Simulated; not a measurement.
**Single-point calculation, with input and output: MnPt**

MnPt (P4/mmm, 2 atoms in the cell), computed with DFT PBE, spin-orbit coupling, plane waves, PAW.

The structure derives from an entry of the Crystallography Open Database. It belongs to a series of runs on one base structure; here: spin orbit: on. Figures and captions count atoms from 1; the log counts them from 0 in places.

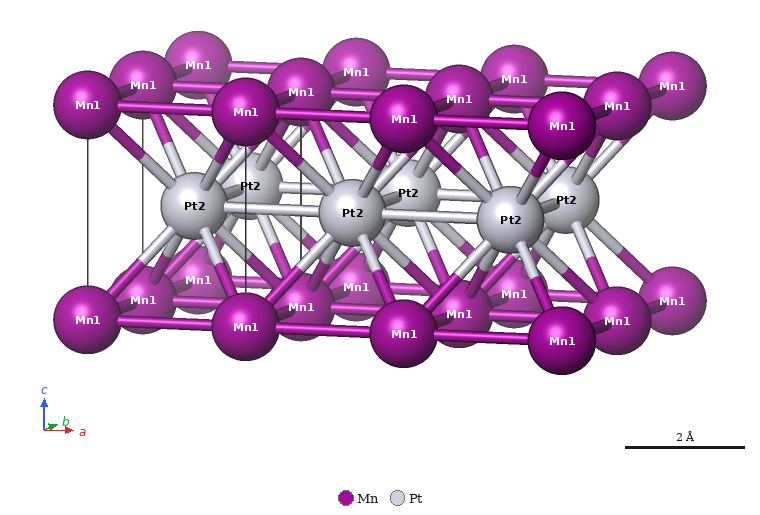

**Figure 1.** The structure as given in the input (ball-and-stick view of the cell of the calculation, repeated 3 × 2 × 1, seen slightly off an axis; atoms are numbered from 1 in the order of the input).

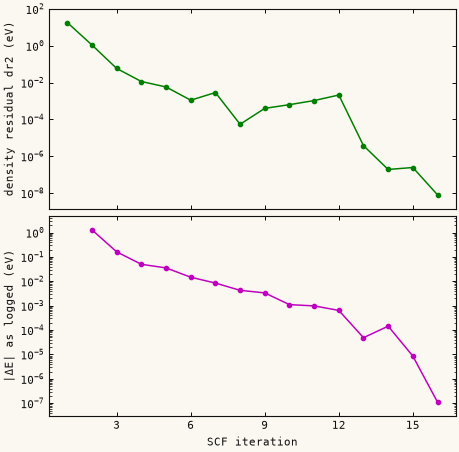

**Figure 2.** Convergence of the self-consistent field: density residual dr2 and size of the energy change against the SCF iteration. The residual falls unevenly and jumps up by a factor of two or more 3 times on the way down.

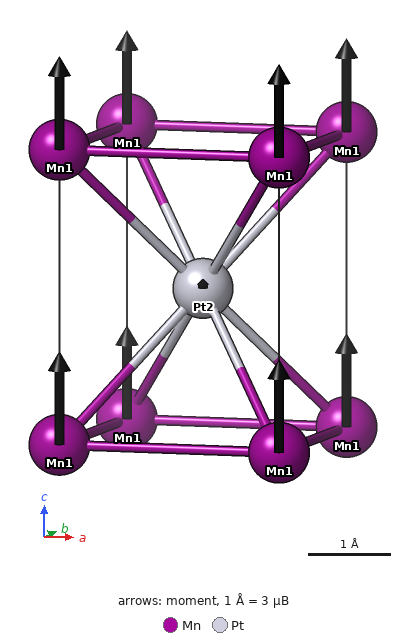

**Figure 3.** Magnetic moments of the sites as black arrows (ball-and-stick view of the cell of the calculation, seen slightly off an axis; atoms are numbered from 1 in the order of the input); small moments hardly show. Site moments: Mn1 (3.49 μB); Pt2 (0.36 μB). They are counted near the atoms and needn't add up to the moment of the cell.

These pictures come from the run below.

Input file:
```yaml
crystal:
  lattice:
    - [2.83, 0.0, 0.0]
    - [0.0, 2.83, 0.0]
    - [0.0, 0.0, 3.66]
  atoms:
    - { symbol: Mn, position: [0.0, 0.0, 0.0], spin: 4.13, spin_axis: [0.0, 0.0, 1.0] }
    - { symbol: Pt, position: [0.5, 0.5, 0.5], spin: 0.42, spin_axis: [0.0, 0.0, 1.0] }
basis:
  ecutwfc: 420
kpoints:
  mp_grid: { grid: [14, 14, 12] }
hamiltonian:
  xc: pbe
scf:
  occupations: { method: gaussian, width: 0.1 }
output:
  forces: true
  stress: true
  eigenvalues: true
  populations: true
magnetization:
  noncollinear: true
  spin_orbit: true
```

Launched with:
```bash
dft run input.yaml --threads 1 --pin off --max-ram 2560MiB --backend cpu --events-out ev --progress --plain --runs-dir out
```

The program's output:
```
Warning: output.stress: scf.convergence.dr2_threshold = 1e-7 eV (the SCF's general default) is looser than the 2e-10 eV advised for a printed stress (1e-10 eV for each atom of the cell: 2). What an SCF threshold leaves in a stress goes as its square root, and in the free energy as the threshold itself, and one threshold admits the most on a small cell: of the crystals measured, under no hybrid functional and no lock of the moments, on runs that ended without the residual-converged pass, on stresses that held no estimate of that error, the worst erred by over 100 MPa in a component at 1e-7 eV an atom and by under 5 at 1e-10. Set scf.convergence.dr2_threshold to 2e-10 eV or tighter. The threshold is an SCF's pass mark: one that does not reach it within its budget of iterations ends unconverged, or closes short of it on a stop that the run arms, and scf.convergence.dr2_threshold's page says what that costs each kind of run
Engine: dft, aarch64-unknown-linux-gnu
Pseudopotentials: kind: paw_fr
Pseudopotential: Mn, paw_fr, valence charge 15, recommended cutoff 420 eV (normal), Mn.paw#standard-fr
Pseudopotential: Pt, paw_fr, valence charge 18, recommended cutoff 420 eV (normal), Pt.paw#standard-fr
Functional definition: PBE
  parameter kappa = 0.804
  parameter beta = 0.06672455060314922
  exchange = pbe_x(kappa = kappa, mu = beta*pi^2/3)
  correlation = pbe_c(beta = beta)
Crystal: 2 atoms, lattice volume = 29.313 Å³
Basis set: ecut = 420 eV, 545 PW (Γ), exchange–correlation on 40×40×50 points (8 copies of the dense FFT grid, shifted against one another)
Bands: 42, of which v1, the nominal top of the filled ones, is band 33 counted from 1 (32 counted from 0)
Symmetry: 8 space group operations + 8 with time reversal
Magnetic group: BNS 123.345 (UNI 1005), of the structure as read, at distance tolerance 3.1e-5 Å
k-points: 252 of 2352 (time reversal used)
Projection manifold: j_resolved (fully-relativistic pseudo-atomic orbitals)
Non-local potential: Mn, projectors of the file, l = 0: 3, l = 1: 4, l = 2: 6, l = 3: 2
Non-local potential: Pt, projectors of the file, l = 0: 3, l = 1: 4, l = 2: 4, l = 3: 2
PAW form: soft (Blöchl's): semilocal exchange-correlation on the pseudo side does not see the compensation charge
PAW one-centre angular grid: Mn, 590 points (default); XC on 64 Gauss nodes
PAW one-centre angular grid: Pt, 590 points (default); XC on 64 Gauss nodes
Initial density: superposition of atomic densities (chi_scale 0.1, normalization cell)
Starting moments: Σ|m| = 4.55 μB on 2 of 2 sites
Initial wavefunctions: pseudopotential atomic-orbital guess
Functional: x = pbe(κ = 0.804, μ = 0.2195149727645171), c = pbe(β = 0.06672455060314922)
SCF iter   1: F=—  HF=-16458.559313 eV  |F-HF|=—  |Δ(HF+E_count)|=         —  Δρ=1.98e-1  dr2=1.82e1  dr2_m=9.59e-1  ethr=3.10e-3  |M|=3.26e0 ∫|m|=3.30e0 μB  |m|>n=0.0e0 m-floor=0.0e0 τ_xc=0.0e0 mc-row=0.0e0  β_m=0.30  ⟨swp⟩=8.2  Hψ=50960  notcnv=0  defer=9
preconditioner: auto → none  [metal: Δε(μ)=0.003 eV  Ē_g=6.404 eV  σ=0.100 eV  W_gap=0.02  n_scr=6 (ndim 8)  ℏωp=28.3 eV  f_vac=0.000  D(μ)=3.14/eV (n_scr^D=36)  sad-step TF]
SCF iter   2: F=—  HF=-16457.267146 eV  |F-HF|=—  |Δ(HF+E_count)|=    1.29e0  Δρ=7.32e-2  dr2=1.10e0  dr2_m=1.24e-1  ethr=3.10e-3  |M|=3.89e0 ∫|m|=3.93e0 μB  |m|>n=0.0e0 m-floor=0.0e0 τ_xc=3.0e-3 mc-row=0.0e0  β_m=0.30  ⟨swp⟩=3.0  Hψ=22094  notcnv=0  defer=609
SCF iter   3: F=—  HF=-16457.104970 eV  |F-HF|=—  |Δ(HF+E_count)|=   1.62e-1  Δρ=2.05e-2  dr2=5.87e-2  dr2_m=2.85e-2  ethr=3.10e-3  |M|=4.04e0 ∫|m|=4.09e0 μB  |m|>n=0.0e0 m-floor=0.0e0 τ_xc=4.3e-3 mc-row=0.0e0  β_m=0.30  ⟨swp⟩=2.2  Hψ=18907  notcnv=0  defer=599
SCF iter   4: F=—  HF=-16457.155060 eV  |F-HF|=—  |Δ(HF+E_count)|=   5.01e-2  Δρ=1.83e-2  dr2=1.15e-2  dr2_m=2.26e-2  ethr=1.78e-4  |M|=4.09e0 ∫|m|=4.14e0 μB  |m|>n=0.0e0 m-floor=0.0e0 τ_xc=5.7e-3 mc-row=0.0e0  β_m=0.30  ⟨swp⟩=2.3  Hψ=15586  notcnv=0  defer=600
SCF iter   5: F=—  HF=-16457.190617 eV  |F-HF|=—  |Δ(HF+E_count)|=   3.56e-2  Δρ=1.53e-2  dr2=5.80e-3  dr2_m=1.58e-2  ethr=3.50e-5  |M|=4.11e0 ∫|m|=4.17e0 μB  |m|>n=0.0e0 m-floor=0.0e0 τ_xc=6.9e-3 mc-row=0.0e0  β_m=0.30  ⟨swp⟩=2.0  Hψ=19418  notcnv=0  defer=600
SCF iter   6: F=—  HF=-16457.205381 eV  |F-HF|=—  |Δ(HF+E_count)|=   1.48e-2  Δρ=1.23e-2  dr2=1.11e-3  dr2_m=1.02e-2  ethr=1.76e-5  |M|=4.12e0 ∫|m|=4.19e0 μB  |m|>n=0.0e0 m-floor=0.0e0 τ_xc=7.8e-3 mc-row=0.0e0  β_m=0.30  ⟨swp⟩=2.1  Hψ=15624  notcnv=0  defer=600
SCF iter   7: F=—  HF=-16457.213881 eV  |F-HF|=—  |Δ(HF+E_count)|=   8.50e-3  Δρ=9.27e-3  dr2=2.89e-3  dr2_m=5.80e-3  ethr=3.36e-6  |M|=4.12e0 ∫|m|=4.19e0 μB  |m|>n=0.0e0 m-floor=0.0e0 τ_xc=8.6e-3 mc-row=0.0e0  β_m=0.30  ⟨swp⟩=2.0  Hψ=17849  notcnv=0  defer=600
SCF iter   8: F=—  HF=-16457.218174 eV  |F-HF|=—  |Δ(HF+E_count)|=   4.29e-3  Δρ=8.00e-3  dr2=5.48e-5  dr2_m=4.31e-3  ethr=3.36e-6  |M|=4.14e0 ∫|m|=4.21e0 μB  |m|>n=0.0e0 m-floor=0.0e0 τ_xc=9.2e-3 mc-row=0.0e0  β_m=1.00  ⟨swp⟩=2.0  Hψ=17479  notcnv=0  defer=599
SCF iter   9: F=—  HF=-16457.221534 eV  |F-HF|=—  |Δ(HF+E_count)|=   3.36e-3  Δρ=2.13e-3  dr2=4.00e-4  dr2_m=3.11e-4  ethr=1.66e-7  |M|=4.15e0 ∫|m|=4.24e0 μB  |m|>n=0.0e0 m-floor=0.0e0 τ_xc=1.0e-2 mc-row=0.0e0  β_m=1.00  ⟨swp⟩=3.1  Hψ=23124  notcnv=0  defer=600
SCF iter  10: F=—  HF=-16457.222644 eV  |F-HF|=—  |Δ(HF+E_count)|=   1.11e-3  Δρ=1.07e-3  dr2=6.35e-4  dr2_m=5.41e-5  ethr=1.66e-7  |M|=4.16e0 ∫|m|=4.25e0 μB  |m|>n=0.0e0 m-floor=0.0e0 τ_xc=1.0e-2 mc-row=0.0e0  β_m=0.30  ⟨swp⟩=2.0  Hψ=18209  notcnv=0  defer=598
Mixer restart at iter 10: flushing history
spin-set hold released at iteration 10 (site moments contracting): the magnetisation degrees of freedom join the quasi-Newton model from the next iteration; the mixer history was flushed
SCF iter  11: F=—  HF=-16457.223629 eV  |F-HF|=—  |Δ(HF+E_count)|=   9.85e-4  Δρ=1.80e-3  dr2=1.06e-3  dr2_m=4.26e-5  ethr=1.66e-7  |M|=4.15e0 ∫|m|=4.25e0 μB  |m|>n=0.0e0 m-floor=0.0e0 τ_xc=1.1e-2 mc-row=0.0e0  β_m=0.36  ⟨swp⟩=2.7  Hψ=18711  notcnv=0  defer=598
SCF iter  12: F=—  HF=-16457.224272 eV  |F-HF|=—  |Δ(HF+E_count)|=   6.43e-4  Δρ=2.23e-3  dr2=2.12e-3  dr2_m=4.47e-5  ethr=1.66e-7  |M|=4.16e0 ∫|m|=4.25e0 μB  |m|>n=0.0e0 m-floor=0.0e0 τ_xc=1.1e-2 mc-row=0.0e0  β_m=0.16  ⟨swp⟩=2.7  Hψ=19868  notcnv=0  defer=599
SCF iter  13: F=—  HF=-16457.224320 eV  |F-HF|=—  |Δ(HF+E_count)|=   4.88e-5  Δρ=7.20e-4  dr2=3.77e-6  dr2_m=3.56e-5  ethr=1.66e-7  |M|=4.16e0 ∫|m|=4.25e0 μB  |m|>n=0.0e0 m-floor=0.0e0 τ_xc=1.1e-2 mc-row=0.0e0  β_m=0.37  ⟨swp⟩=2.4  Hψ=18343  notcnv=0  defer=605
SCF iter  14: F=—  HF=-16457.224466 eV  |F-HF|=—  |Δ(HF+E_count)|=   1.45e-4  Δρ=4.50e-4  dr2=1.92e-7  dr2_m=1.37e-5  ethr=1.14e-8  |M|=4.16e0 ∫|m|=4.26e0 μB  |m|>n=0.0e0 m-floor=0.0e0 τ_xc=1.2e-2 mc-row=0.0e0  β_m=0.61  ⟨swp⟩=2.2  Hψ=18062  notcnv=0  defer=605
SCF iter  15: F=—  HF=-16457.224474 eV  |F-HF|=—  |Δ(HF+E_count)|=   8.58e-6  Δρ=3.68e-5  dr2=2.45e-7  dr2_m=1.02e-7  ethr=5.81e-10  |M|=4.16e0 ∫|m|=4.26e0 μB  |m|>n=0.0e0 m-floor=0.0e0 τ_xc=1.2e-2 mc-row=0.0e0  β_m=0.63  ⟨swp⟩=2.1  Hψ=17900  notcnv=0  defer=605
SCF iter  16: F=-16457.224475 eV  HF=-16457.224475 eV  |F-HF|=5.32e-9  |Δ(HF+E_count)|=   1.11e-7  Δρ=8.59e-6  dr2=8.03e-9  dr2_m=8.86e-9  ethr=3.03e-10  |M|=4.16e0 ∫|m|=4.26e0 μB  |m|>n=0.0e0 m-floor=0.0e0 τ_xc=1.2e-2 mc-row=0.0e0  ⟨swp⟩=8.9  Hψ=45650  notcnv=0
SCF 1 converged in 16 iterations: F = -16457.224475 eV  dr2 = 8.03e-9
  greatest PAW one-centre occupation: 1.000 electrons in one spin orbital (limit 2), on the Pt atom at site 1 (counted from 0), in its partial waves of l = 0
SCF converged after 16 iterations
Magnetization: |M| = 4.1649 μB,  M = (-0.0000, -0.0000, +4.1649) μB
Absolute magnetization: 4.2591 μB (∫|m|, with the PAW one-centre terms)
  site 0: m = (+0.0000, -0.0000, +3.7169) μB, |m| = 3.7169 μB  (R = 1.12 Å)
  site 1: m = (-0.0000, -0.0000, +0.3678) μB, |m| = 0.3678 μB  (R = 1.12 Å)
Free energy (F): -16457.224475 eV
Harris-Foulkes:  -16457.224475 eV  (|F-HF|=5.32e-9)
Internal energy: -16457.217045 eV  (E = F + TS)
E sigma→0 (E₀):  -16457.220760 eV
Entropy (-TS):   -0.007430 eV (-3.715 meV/atom)
Fermi energy:    19.467280 eV
--- Per-component energies (eV) ---
  E_band       = -375.734799
  E_kinetic    = 939.167595
  E_local      = -3336.500038  (includes V_loc(G=0)·N_el)
  E_nonlocal   = 434.525069
  E_hartree    = 1310.988680
  E_xc         = -375.140230
  E_vxc        = -447.922467  (∫ρ·V_xc dr)
  E_paw        = -10783.712527  (= ΣΔE_a)
  E_vpaw       = -586.982311  (= ΣTr[D̂ρ^β])
  E_aug_tail   = 0.000147  (compensation charges beyond the density's cutoff)
  E_ewald      = -4646.545741
  E_smearing   = -0.007430  (= −TS)
  E_closure    = -0.000000  (closes the sum)
  Σ components = -16457.224475   (vs F -16457.224475, Δ=0.00e0)
--- Forces (eV/Å), atoms counted from 1 ---
  atom   1  Mn     0.00000000     0.00000000     0.00000000
  atom   2  Pt    -0.00000000     0.00000000     0.00000000
  max |Σ_I F_I| component: 8.67e-18 eV/Å
--- Stress (GPa, compression-positive) ---
        5.340726       0.000000       0.000000
        0.000000       5.340726       0.000000
        0.000000       0.000000       0.631925
  P = ⅓ Tr σ = 3.7711 GPa (37.711 kbar)
--- Band table (eV; the first three rows and the last of 252) ---
  k-point 0: bands = ["-78.9334", "-78.6960", "-61.5221", "-57.4626", "-44.1713", "-44.0798", "-30.7410", "-30.3651", "-29.8281", "-29.2091", "-29.1759", "-29.1132", "-28.9317", "-26.5607", "-26.1953", "-25.8169", "10.1331", "10.4782", "13.3257", "13.4690", "13.9754", "13.9993", "16.0476", "16.3077", "16.6464", "16.7573", "17.3245", "17.6559", "18.2226", "18.3400", "19.0786", "19.1801", "19.6040", "20.0117", "21.1951", "22.0073", "22.0187", "22.1962", "22.2241", "22.6378", "29.4397", "29.7245"]
  k-point 1: bands = ["-78.9334", "-78.6960", "-61.5221", "-57.4626", "-44.1713", "-44.0799", "-30.7409", "-30.3643", "-29.8270", "-29.2103", "-29.1777", "-29.1132", "-28.9315", "-26.5610", "-26.1968", "-25.8173", "10.2254", "10.5676", "13.3655", "13.5001", "14.0125", "14.0193", "16.0780", "16.3408", "16.6171", "16.7642", "17.3221", "17.6756", "18.1890", "18.3469", "19.0524", "19.0820", "19.5159", "19.9596", "21.0979", "21.7034", "21.9898", "21.9943", "22.1005", "22.3105", "29.6022", "29.9621"]
  k-point 2: bands = ["-78.9334", "-78.6960", "-61.5221", "-57.4626", "-44.1714", "-44.0800", "-30.7409", "-30.3619", "-29.8240", "-29.2134", "-29.1825", "-29.1130", "-28.9308", "-26.5617", "-26.2007", "-25.8181", "10.4955", "10.8275", "13.4766", "13.5896", "14.0754", "14.1185", "16.1669", "16.4402", "16.5224", "16.7803", "17.3280", "17.7332", "18.0926", "18.3608", "18.8095", "18.9772", "19.2782", "19.8179", "20.6531", "20.6802", "21.7130", "21.7180", "21.8500", "21.9418", "30.1222", "30.5857"]
  k-point 251: bands = ["-78.9167", "-78.6792", "-61.5034", "-57.4416", "-44.2269", "-44.1334", "-30.8274", "-30.3347", "-29.9062", "-29.4622", "-29.2487", "-29.1662", "-29.1549", "-26.6632", "-26.1944", "-25.9293", "13.7620", "13.9356", "14.4304", "14.6798", "14.9661", "15.2091", "15.6507", "16.1492", "16.3730", "17.7655", "17.8052", "17.9909", "18.0575", "18.4220", "18.5581", "18.8814", "19.5261", "19.9413", "21.5882", "22.5756", "25.3278", "26.3108", "26.4467", "26.5363", "26.7307", "26.9654"]
--- Löwdin populations: 2 sites ---
  site symbol       q [e]
     0     Mn     14.5323
     1     Pt     18.0745
  spilling = 0.011917 (of n_electrons = 33.000000)
```

File populations.tsv:
```
# site	symbol	l	j	q
# orbitals = lowdin
# n_electrons = 33.000000
# spilling = 0.011917
0	Mn	0_3S	0.5	1.999173
0	Mn	0_4S	0.5	0.886254
0	Mn	1_3P	0.5	1.999482
0	Mn	1_3P	1.5	3.998662
0	Mn	2_3D	1.5	2.278075
0	Mn	2_3D	2.5	3.370629
1	Pt	0_5S	0.5	1.981933
1	Pt	0_6S	0.5	1.082948
1	Pt	1_5P	0.5	1.998912
1	Pt	1_5P	1.5	3.996255
1	Pt	2_5D	1.5	3.745789
1	Pt	2_5D	2.5	5.268636
```

Key numbers:

| quantity | value |
| --- | --- |
| outcome | converged |
| space group (tolerance 0.01 Å) | P4/mmm (123) |
| electrons treated | 33 |
| free energy | −16457.2245 eV |
| Fermi energy | 19.467 eV |
| gap on the k-point mesh | none (metallic) |
| net moment of the cell | 4.16 μB |
| integrated absolute moment | 4.26 μB |
| pressure | 3.77 GPa |
| largest force (length of the vector) | under 0.001 eV/Å |
| hardware | 1 thread of Arm Neoverse V2, 24 GiB of memory available, shared host |
| wall time | 2.1 min |
| peak memory | 0.8 GiB |

Remarks:

The electronic state found may not be the lowest one. Warnings of the run: the SCF threshold is looser than advised for the printed stress.
